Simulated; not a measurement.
**Nudged elastic band, with input and output: SiH₆SeO**

SiH₆SeO, computed with RKS PBE0-D4/def2-SVP.

Figures and captions count atoms from 1; the log counts them from 0 in places.

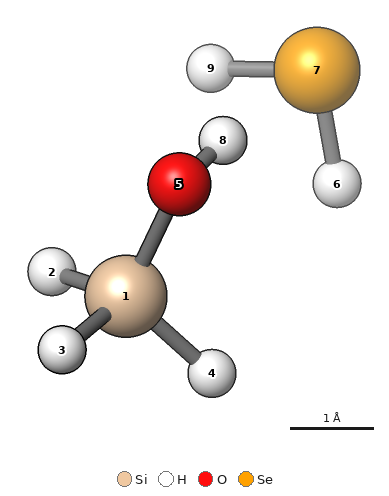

*The structure as given in the input (ball-and-stick view, seen at a tilt; atoms are numbered from 1 in the order of the input).*

Bond lengths as drawn: H–O 0.97 Å, H–Se 1.47 Å, H–Si 1.48 to 1.49 Å and O–Si 1.64 Å.

## Key numbers

| quantity | value |
| --- | --- |
| outcome | converged |
| highest image above the start | 1.694 eV |
| highest image above the end | 2.007 eV |
| dipole moment (one image of the band) | 0.94 D |
| hardware | 4 threads of Arm Neoverse V1, 23 GiB of memory available, shared host |
| wall time | 2.5 min (CPU time 8.9 min) |
| peak memory | 0.44 GiB |

## The input
```yaml
crystal:
  periodic: [false, false, false]
  atoms:
    - {symbol: Si, position_ang: [-1.087909, -0.999107, 0.275644]}
    - {symbol: H, position_ang: [-0.443696, -1.526611, -0.961754]}
    - {symbol: H, position_ang: [-2.406146, -1.649128, 0.461275]}
    - {symbol: H, position_ang: [-0.196510, -1.348129, 1.419229]}
    - {symbol: O, position_ang: [-1.366537, 0.616177, 0.183007]}
    - {symbol: H, position_ang: [2.330424, 0.786006, 0.479728]}
    - {symbol: Se, position_ang: [1.847128, 1.894702, -0.351989]}
    - {symbol: H, position_ang: [-0.583950, 1.167474, 0.051594]}
    - {symbol: H, position_ang: [1.907195, 1.058715, -1.556733]}
basis:
  gaussian: {orbitals: def2-SVP}
hamiltonian: {xc: pbe0, dispersion: d4}
neb:
  images: 5
  climbing: true
  max_iterations: 40
  initial_path: idpp
  final_atoms:
    - {symbol: Si, position_ang: [-0.608197, 0.201424, 0.254079]}
    - {symbol: H, position_ang: [1.378746, -2.892681, -0.271196]}
    - {symbol: H, position_ang: [-0.979192, -0.699085, -0.856490]}
    - {symbol: H, position_ang: [-0.412023, -0.542736, 1.523664]}
    - {symbol: O, position_ang: [-1.830976, 1.293505, 0.340126]}
    - {symbol: H, position_ang: [1.658362, -2.208033, -0.378952]}
    - {symbol: Se, position_ang: [1.429359, 1.158272, -0.091067]}
    - {symbol: H, position_ang: [-1.701688, 2.052659, 0.911605]}
    - {symbol: H, position_ang: [1.065609, 1.636776, -1.431768]}
```

Command:
```bash
dft run in.yaml --threads 4 --pin off --events-out ev --progress --plain --max-ram 9574MiB
```

## Output
```
Functional definition: PBE0
  name "PBE0"
  cite "Adamo & Barone, J. Chem. Phys. 110, 6158 (1999) doi:10.1063/1.478522"
  cite "Perdew, Burke & Ernzerhof, Phys. Rev. Lett. 77, 3865 (1996) doi:10.1103/PhysRevLett.77.3865"
  parent pbe
  parameter a = 0.25
  parameter kappa = 0.804
  parameter beta = 0.06672455060314922
  exchange = (1 - a)*pbe_x(kappa = kappa, mu = beta*pi^2/3) + a*exact_x
  correlation = pbe_c(beta = beta)
975 factors; integrals over basis functions are off by at most 3.4e-4 eV
mean field evaluation 1: about -75343.6392 eV, gradient 4.5e1 eV
mean field evaluation 2: about -75337.3417 eV, gradient 7.3e1 eV
mean field evaluation 4: about -75347.1417 eV, gradient 8.1e-1 eV
mean field evaluation 8: about -75347.1488 eV, gradient 1.1e-2 eV
mean field -75347.14879229 eV, -2768.9566459848 hartree, gradient 1.8e-5 eV, S^2 0.000000; 0 other end points of the search recorded, 0 dependent functions left out
the calculation of the forces begins
reference -75347.14881885 eV, -2768.9566469608 hartree; 31, 31 occupied and 63, 63 virtual orbitals, 975 factors
974 factors; integrals over basis functions are off by at most 4.5e-4 eV
mean field evaluation 16: about -75337.6361 eV, gradient 7.3e1 eV
mean field -75347.44311973 eV, -2768.9674623186 hartree, gradient 5.9e-6 eV, S^2 0.000000; 0 other end points of the search recorded, 0 dependent functions left out
[... from here on the field's lines of each further geometry are left out, up to the last ...]
WARN: NEB end point (image 0): max|allowed force component| = 4.871e-1 eV/Å (the criterion of neb.relax_end_points is 1.000e-2). That is over neb.f_tol: it is no minimum, so the barrier can be far off. Relax it first
WARN: NEB end point (image 6): max|allowed force component| = 4.557e-1 eV/Å (the criterion of neb.relax_end_points is 1.000e-2). That is over neb.f_tol: it is no minimum, so the barrier can be far off. Relax it first
NEB iter   1: max|band force component| = 4.151e0 eV/Å  barrier→ = 6.3607 eV  barrier← = 6.6735 eV  Δτ_max = 0.2000 Å  (183 SCF iters)
NEB iter   2: max|band force component| = 3.793e0 eV/Å  barrier→ = 4.8350 eV  barrier← = 5.1477 eV  Δτ_max = 0.2000 Å  (149 SCF iters)
NEB iter   3: max|band force component| = 2.987e0 eV/Å  barrier→ = 3.5144 eV  barrier← = 3.8271 eV  Δτ_max = 0.2000 Å  (139 SCF iters)
NEB iter   4: max|band force component| = 2.662e0 eV/Å  barrier→ = 2.2607 eV  barrier← = 2.5735 eV  Δτ_max = 0.2000 Å  (130 SCF iters)
NEB iter   5: max|band force component| = 1.550e0 eV/Å  barrier→ = 1.7555 eV  barrier← = 2.0682 eV  Δτ_max = 0.2000 Å  (129 SCF iters)
NEB iter   6: max|band force component| = 1.075e0 eV/Å  barrier→ = 1.4854 eV  barrier← = 1.7981 eV  Δτ_max = 0.1432 Å  (126 SCF iters)
NEB iter   7: max|band force component| = 1.029e0 eV/Å  barrier→ = 1.2187 eV  barrier← = 1.5315 eV  Δτ_max = 0.1033 Å  (125 SCF iters)
NEB iter   8: max|band force component| = 5.343e-1 eV/Å  barrier→ = 1.1543 eV  barrier← = 1.4670 eV  Δτ_max = 0.0707 Å  (122 SCF iters)
NEB iter   9: max|band force component| = 8.776e-1 eV/Å  barrier→ = 1.1374 eV  barrier← = 1.4502 eV  CI = image 3  Δτ_max = 0.2000 Å  (117 SCF iters)
NEB iter  10: max|band force component| = 8.677e-1 eV/Å  barrier→ = 1.2281 eV  barrier← = 1.5409 eV  CI = image 3  Δτ_max = 0.2000 Å  (120 SCF iters)
NEB iter  11: max|band force component| = 9.069e-1 eV/Å  barrier→ = 1.3580 eV  barrier← = 1.6707 eV  CI = image 3  Δτ_max = 0.1995 Å  (124 SCF iters)
NEB iter  12: max|band force component| = 7.515e-1 eV/Å  barrier→ = 1.6094 eV  barrier← = 1.9221 eV  CI = image 3  Δτ_max = 0.2000 Å  (124 SCF iters)
NEB iter  13: max|band force component| = 5.253e-1 eV/Å  barrier→ = 1.7677 eV  barrier← = 2.0805 eV  CI = image 3  Δτ_max = 0.1570 Å  (129 SCF iters)
NEB iter  14: max|band force component| = 5.028e-1 eV/Å  barrier→ = 1.7600 eV  barrier← = 2.0727 eV  CI = image 3  Δτ_max = 0.0778 Å  (127 SCF iters)
NEB iter  15: max|band force component| = 2.680e-1 eV/Å  barrier→ = 1.7246 eV  barrier← = 2.0374 eV  CI = image 3  Δτ_max = 0.0427 Å  (122 SCF iters)
NEB iter  16: max|band force component| = 2.063e-1 eV/Å  barrier→ = 1.7159 eV  barrier← = 2.0287 eV  CI = image 3  Δτ_max = 0.0816 Å  (120 SCF iters)
NEB iter  17: max|band force component| = 1.481e-1 eV/Å  barrier→ = 1.7072 eV  barrier← = 2.0199 eV  CI = image 3  Δτ_max = 0.0821 Å  (120 SCF iters)
NEB iter  18: max|band force component| = 1.282e-1 eV/Å  barrier→ = 1.7016 eV  barrier← = 2.0144 eV  CI = image 3  Δτ_max = 0.0497 Å  (117 SCF iters)
NEB iter  19: max|band force component| = 1.290e-1 eV/Å  barrier→ = 1.6978 eV  barrier← = 2.0106 eV  CI = image 3  Δτ_max = 0.0249 Å  (121 SCF iters)
NEB iter  20: max|band force component| = 9.845e-2 eV/Å  barrier→ = 1.6957 eV  barrier← = 2.0085 eV  CI = image 3  Δτ_max = 0.0249 Å  (119 SCF iters)
the calculation of the forces begins
reference -75345.55300501 eV, -2768.8980018841 hartree; 31, 31 occupied and 63, 63 virtual orbitals, 977 factors
these checks for a lower state are left out or cut short: stability, starts, cluster_reference, orbital_swaps, neighbouring_geometries, increment
977 factors; integrals over basis functions are off by at most 4.4e-4 eV
mean field -75346.34334632 eV, -2768.9270463916 hartree, gradient 3.0e-6 eV, S^2 0.000000; 0 other end points of the search recorded, 0 dependent functions left out
the calculation of the forces begins
reference -75346.34336948 eV, -2768.9270472424 hartree; 31, 31 occupied and 63, 63 virtual orbitals, 977 factors
NEB iter  21: max|band force component| = 4.353e-2 eV/Å  barrier→ = 1.6944 eV  barrier← = 2.0072 eV  CI = image 3  CI's point: of a kind that is not told: the force calls were inconclusive, a negative curvature could not be distinguished from the path's own, the only one lies far off the path, or fixed occupations may fill a level only in part  Δτ_max = 0.0000 Å  (928 SCF iters)
```

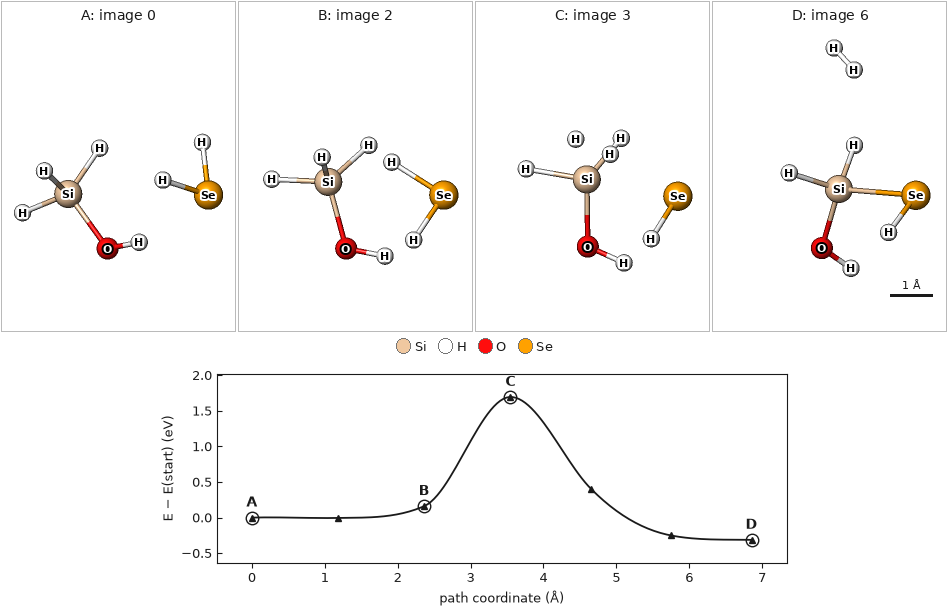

*Images of the last band (counted from 0; ball-and-stick, seen at a tilt) above the energy along the path; the line is a cubic interpolation that uses the forces.*

The highest image is number 3, 1.694 eV above the start and 2.007 eV above the end (the climbing image); the end lies 0.313 eV below the start. The path is 6.85 Å long. The band converged in 21 iterations. The end points carry forces over 0.1 eV/Å, so they aren't fully relaxed minima and the barriers are approximate.

```
Total energy: -75345.57542777 eV, -2768.8988259053 hartree
Atom 0 at    -0.532668    -0.452115     0.459306 Å, force    -0.003863     0.036200     0.043594 eV/Å
Atom 1 at     0.478933    -1.537598    -0.430516 Å, force    -0.002750    -0.018788    -0.031852 eV/Å
Atom 2 at    -1.563132    -1.504643     0.216318 Å, force    -0.013169    -0.006092     0.004538 eV/Å
Atom 3 at     0.127280    -0.644071     1.773288 Å, force     0.010319    -0.018962     0.009139 eV/Å
Atom 4 at    -1.454282     0.876659     0.113579 Å, force    -0.019939    -0.014162    -0.031806 eV/Å
Atom 5 at     1.023801    -0.774419    -0.468421 Å, force     0.018710     0.019362     0.005031 eV/Å
Atom 6 at     1.669135     1.009354    -0.229710 Å, force    -0.002481     0.000413    -0.005475 eV/Å
Atom 7 at    -0.944211     1.696676     0.153884 Å, force     0.011277     0.007495     0.001354 eV/Å
Atom 8 at     1.195142     1.330256    -1.587727 Å, force     0.001895    -0.005467     0.005477 eV/Å
Dipole moment:    -0.086940    -0.171217    -0.040371 e Å
```

## The last band as extended XYZ (Å, eV, eV/Å)
```
9
Properties=species:S:1:pos:R:3:forces:R:3 image=0 energy=-75347.26984
Si   -1.0879   -0.9991    0.2756    0.0474  -0.2878   0.0213
H    -0.4437   -1.5266   -0.9618    0.0698  -0.0988  -0.1278
H    -2.4061   -1.6491    0.4613   -0.1009  -0.1018   0.0179
H    -0.1965   -1.3481    1.4192    0.0963  -0.0815   0.1203
O    -1.3665    0.6162    0.1830   -0.1966   0.4871  -0.0200
H     2.3304    0.7860    0.4797    0.0229  -0.0402   0.0402
Se    1.8471    1.8947   -0.3520   -0.0576   0.0394   0.0197
H    -0.5839    1.1675    0.0516    0.1152   0.1134  -0.0177
H     1.9072    1.0587   -1.5567    0.0036  -0.0296  -0.0539
9
Properties=species:S:1:pos:R:3:forces:R:3 image=1 energy=-75347.27494
Si   -0.9966   -0.9198    0.4278    0.0031  -0.0082   0.0016
H    -0.0845   -1.5216   -0.6019   -0.0062  -0.0017  -0.0015
H    -2.2710   -1.6877    0.4471   -0.0044   0.0014   0.0032
H    -0.3101   -1.0638    1.7529    0.0000  -0.0051  -0.0004
O    -1.3832    0.6565    0.0826   -0.0187   0.0053  -0.0010
H     2.1267    0.2145   -0.0948    0.0078   0.0088   0.0029
Se    1.9051    1.6516   -0.3163   -0.0004   0.0039  -0.0027
H    -0.6182    1.2498    0.0448    0.0130  -0.0039  -0.0006
H     1.6318    1.4205   -1.7423    0.0058  -0.0004  -0.0016
9
Properties=species:S:1:pos:R:3:forces:R:3 image=2 energy=-75347.10887
Si   -0.7985   -0.7698    0.4490   -0.1033  -0.1229  -0.0091
H     0.2019   -1.4011   -0.4868   -0.1398   0.0611  -0.0259
H    -1.9612   -1.6845    0.4313   -0.1767  -0.0733   0.1375
H    -0.1242   -0.7191    1.7841   -0.0760  -0.0277   0.0079
O    -1.3858    0.7119   -0.0243    0.0582  -0.0525  -0.0259
H     1.5529   -0.2339   -0.3895    0.2172   0.2367   0.0167
Se    1.9673    1.1860   -0.2878    0.1121   0.0380  -0.0649
H    -0.7853    1.4558    0.1109    0.0684  -0.1016  -0.0089
H     1.3329    1.4547   -1.5869    0.0399   0.0424  -0.0275
9
Properties=species:S:1:pos:R:3:forces:R:3 image=3 energy=-75345.57540
Si   -0.5327   -0.4521    0.4593   -0.0039   0.0362   0.0436
H     0.4789   -1.5376   -0.4305   -0.0027  -0.0188  -0.0319
H    -1.5631   -1.5046    0.2163   -0.0132  -0.0061   0.0045
H     0.1273   -0.6441    1.7733    0.0103  -0.0190   0.0091
O    -1.4543    0.8767    0.1136   -0.0199  -0.0142  -0.0318
H     1.0238   -0.7744   -0.4684    0.0187   0.0194   0.0050
Se    1.6691    1.0094   -0.2297   -0.0025   0.0004  -0.0055
H    -0.9442    1.6967    0.1539    0.0113   0.0075   0.0014
H     1.1951    1.3303   -1.5877    0.0019  -0.0055   0.0055
9
Properties=species:S:1:pos:R:3:forces:R:3 image=4 energy=-75346.86233
Si   -0.4669   -0.1227    0.5028    0.0268   0.2859   0.0214
H     0.7595   -1.9651   -0.4423    0.2285  -0.4295  -0.0854
H    -1.1980   -1.3496    0.0627    0.2934   0.1701  -0.2720
H     0.1032   -0.4425    1.8481   -0.0983   0.1206   0.0572
O    -1.6323    1.0396    0.3132   -0.1454   0.2073   0.1976
H     1.2070   -1.3494   -0.5322    0.1919  -0.5532  -0.0605
Se    1.4307    1.0350   -0.2891   -0.1678   0.0123   0.0367
H    -1.1934    1.8913    0.2110   -0.2113   0.2207   0.0985
H     0.9902    1.2635   -1.6744   -0.1177  -0.0342   0.0066
9
Properties=species:S:1:pos:R:3:forces:R:3 image=5 energy=-75347.52115
Si   -0.4873    0.1166    0.5021    0.0013   0.0437  -0.0105
H     1.0597   -2.4856   -0.3792    0.0606  -0.1048  -0.0040
H    -1.0051   -1.1144   -0.1444    0.0312   0.0464  -0.0637
H     0.0014   -0.1991    1.8772   -0.0309   0.0425   0.0109
O    -1.7344    1.2103    0.4297   -0.0102   0.0258   0.0175
H     1.4483   -1.8432   -0.5117    0.0477  -0.0941  -0.0065
Se    1.3880    1.0257   -0.4541   -0.0157  -0.0005  -0.0071
H    -1.4506    2.1292    0.4678   -0.0558   0.0531   0.0658
H     0.7799    1.1605   -1.7873   -0.0283  -0.0122  -0.0022
9
Properties=species:S:1:pos:R:3:forces:R:3 image=6 energy=-75347.58260
Si   -0.5172    0.2932    0.3486    0.2865  -0.3272  -0.0307
H     1.2190   -2.9757    0.0370   -0.1794  -0.4440   0.2286
H    -1.1794   -0.7921   -0.4035   -0.0365  -0.1183  -0.0723
H    -0.0047   -0.1791    1.6595    0.0776  -0.0626   0.1244
O    -1.6593    1.4632    0.4971   -0.4557   0.3186  -0.0326
H     1.4699   -2.3508   -0.2871    0.1771   0.4548  -0.2287
Se    1.3711    1.0083   -0.7046    0.1122   0.0131  -0.0104
H    -1.3739    2.3145    0.8341    0.0362   0.1525   0.0741
H     0.6745    1.2186   -1.9811   -0.0178   0.0132  -0.0524
```

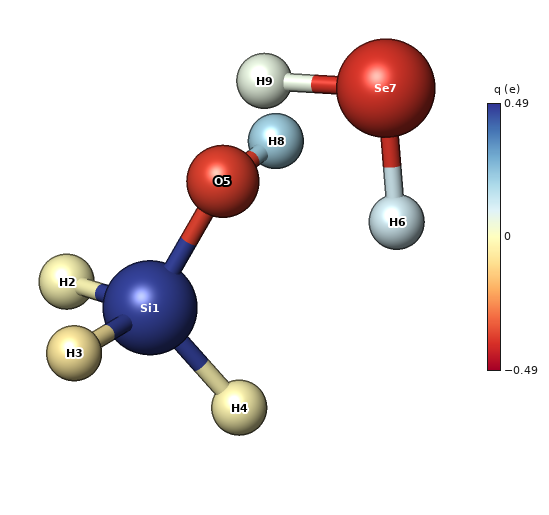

*Mulliken charges, as the colour of each atom (ball-and-stick view, seen at a tilt; atoms are numbered from 1 in the order of the input).*

By element: Si +0.47, H −0.07 to +0.20, O −0.36 and Se −0.38 e.
